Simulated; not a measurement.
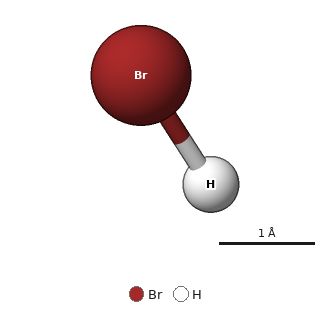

Figure 1. The starting structure (ball-and-stick view, seen at an oblique angle). Bond lengths as drawn: Br–H 1.53 Å.

# Geometry relaxation, with input and output: HBr

HBr, computed with RKS PBE0-D4/def2-TZVP.

Figures and captions count atoms from 1; the log counts them from 0 in places.

Input file:
```yaml
crystal:
  periodic: [false, false, false]
  atoms:
    - {symbol: Br, position_ang: [1.668940, -0.499895, -2.525899]}
    - {symbol: H, position_ang: [0.561362, 0.403509, -1.987294]}
basis:
  gaussian: {orbitals: def2-TZVP}
hamiltonian: {xc: pbe0, dispersion: d4}
relax: {f_tol: 0.005, max_steps: 200}
```

Run as:
```bash
dft run in.yaml --threads 4 --pin off --events-out ev --progress --plain --max-ram 9574MiB
```

What the program printed:
```
Functional definition: PBE0
  name "PBE0"
  cite "Adamo & Barone, J. Chem. Phys. 110, 6158 (1999) doi:10.1063/1.478522"
  cite "Perdew, Burke & Ernzerhof, Phys. Rev. Lett. 77, 3865 (1996) doi:10.1103/PhysRevLett.77.3865"
  parent pbe
  parameter a = 0.25
  parameter kappa = 0.804
  parameter beta = 0.06672455060314922
  exchange = (1 - a)*pbe_x(kappa = kappa, mu = beta*pi^2/3) + a*exact_x
  correlation = pbe_c(beta = beta)
457 factors; their error is unknown
mean field evaluation 1: about -70053.8826 eV, gradient 6.8e0 eV
mean field evaluation 2: about -70053.9395 eV, gradient 4.6e0 eV
mean field evaluation 4: about -70054.0070 eV, gradient 6.0e-2 eV
mean field evaluation 8: about -70054.4478 eV, gradient 2.2e-2 eV
mean field -70054.44779971 eV, -2574.4534720292 hartree, gradient 2.4e-5 eV, S^2 0.000000; 0 other end points of the search recorded, 0 dependent functions left out
the calculation of the forces begins
reference -70054.44781699 eV, -2574.4534726642 hartree; 18, 18 occupied and 36, 36 virtual orbitals, 457 factors
relax step   1: F+E_penalty+E_count = -70054.45335348 eV  Δ(F+E_penalty+E_count) = +0.000e0 eV  max|allowed force component| = 1.553e0 eV/Å  Δτ_max = 0.0000 Å  (23 SCF iters, accepted)
these checks for a lower state are left out or cut short: starts, cluster_reference, orbital_swaps, neighbouring_geometries, increment
457 factors; their error is unknown
mean field evaluation 16: about -70054.1321 eV, gradient 3.1e-2 eV
mean field -70054.57272269 eV, -2574.4580628640 hartree, gradient 9.6e-6 eV, S^2 0.000000; 0 other end points of the search recorded, 0 dependent functions left out
the calculation of the forces begins
reference -70054.57273997 eV, -2574.4580634989 hartree; 18, 18 occupied and 36, 36 virtual orbitals, 457 factors
relax step   2: F+E_penalty+E_count = -70054.57824272 eV  Δ(F+E_penalty+E_count) = -1.249e-1 eV  max|allowed force component| = 3.998e-2 eV/Å  Δτ_max = 0.0524 Å  (28 SCF iters, accepted)
these checks for a lower state are left out or cut short: starts, cluster_reference, orbital_swaps, neighbouring_geometries, increment
457 factors; their error is unknown
mean field -70054.57278193 eV, -2574.4580650412 hartree, gradient 9.1e-6 eV, S^2 0.000000; 0 other end points of the search recorded, 0 dependent functions left out
the calculation of the forces begins
reference -70054.57279921 eV, -2574.4580656760 hartree; 18, 18 occupied and 36, 36 virtual orbitals, 457 factors
relax step   3: F+E_penalty+E_count = -70054.57830121 eV  Δ(F+E_penalty+E_count) = -5.849e-5 eV  max|allowed force component| = 2.735e-3 eV/Å  Δτ_max = 0.0011 Å  (29 SCF iters, accepted)
457 factors; their error is unknown
mean field evaluation 32: about -70054.1322 eV, gradient 1.2e-4 eV
```

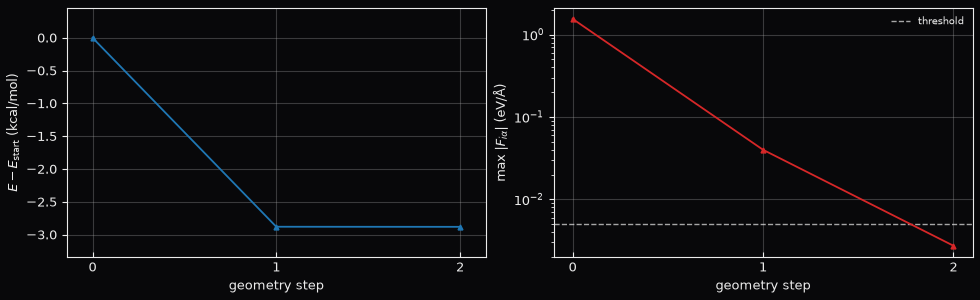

Figure 2. Progress of the relaxation, step by step (the first geometry is step 0 here and step 1 in the log).

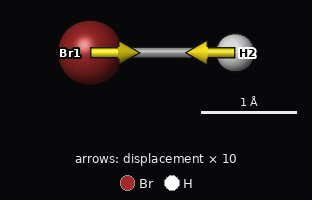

Figure 3. The starting structure with the displacements as yellow arrows, magnified 10 times (ball-and-stick view, seen at a tilt). The two geometries are laid on each other by the best rigid fit. After 2 geometry steps the energy has fallen by 2.88 kcal/mol. Largest force component: 1.6 eV/Å at the start, 0.0027 eV/Å at the end. The largest moves after the best rigid fit, 0.054 Å, are those of Br1 and H2. By element the largest moves are Br 0.054 Å, H 0.054 Å. Distances before and after: Br1–H2 1.527 → 1.420 Å. (Atoms are counted from 1 in the order of the input.)

```
mean field -70054.57278193 eV, -2574.4580650412 hartree, gradient 9.1e-6 eV, S^2 0.000000; 1 other end points of the search recorded, 0 dependent functions left out
the calculation of the forces begins
reference -70054.57279921 eV, -2574.4580656760 hartree; 18, 18 occupied and 36, 36 virtual orbitals, 457 factors
Total energy: -70054.57831848 eV, -2574.4582685055 hartree
Atom 0 at     1.630145    -0.468251    -2.507033 Å, force     0.002735    -0.002231    -0.001330 eV/Å
Atom 1 at     0.600157     0.371865    -2.006160 Å, force    -0.002735     0.002231     0.001330 eV/Å
Dipole moment:    -0.143811     0.117300     0.069934 e Å
```

Trajectory as extended XYZ (Å, eV, eV/Å), 3 frames, from step=1 to step=3:
```
2
Properties=species:S:1:pos:R:3:forces:R:3 step=1 energy=-70054.45335
Br    1.6689   -0.4999   -2.5259   -1.5527   1.2664   0.7550
H     0.5614    0.4035   -1.9873    1.5527  -1.2664  -0.7550
2
Properties=species:S:1:pos:R:3:forces:R:3 step=2 energy=-70054.57824
Br    1.6310   -0.4689   -2.5074   -0.0400   0.0326   0.0194
H     0.5993    0.3725   -2.0058    0.0400  -0.0326  -0.0194
2
Properties=species:S:1:pos:R:3:forces:R:3 step=3 energy=-70054.57830
Br    1.6301   -0.4683   -2.5070    0.0027  -0.0022  -0.0013
H     0.6002    0.3719   -2.0062   -0.0027   0.0022   0.0013
```

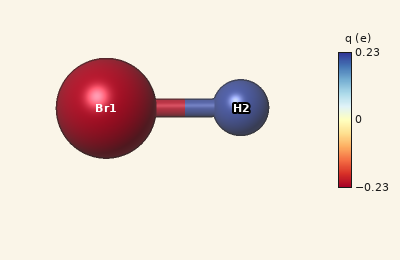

Figure 4. Mulliken charges, as the colour of each atom (ball-and-stick view, seen on its broad side; atoms are numbered from 1 in the order of the input; Mulliken charges depend strongly on the basis). By element: Br −0.21 and H +0.21 e.

Results in brief:

```csv
quantity,value
outcome,converged
total energy,−70054.5783 eV
mean-field energy,−70054.5728 eV
dispersion energy,−0.0055 eV
SCF solution under orbital rotations,stable
largest force (length of the vector) at the end,0.004 eV/Å
dipole moment,0.95 D
hardware,"4 threads of Intel Xeon @ 2.50GHz, 180 GiB of memory available, shared host"
wall time,3.4 s (CPU time 6.3 s)
peak memory,0.51 GiB
```
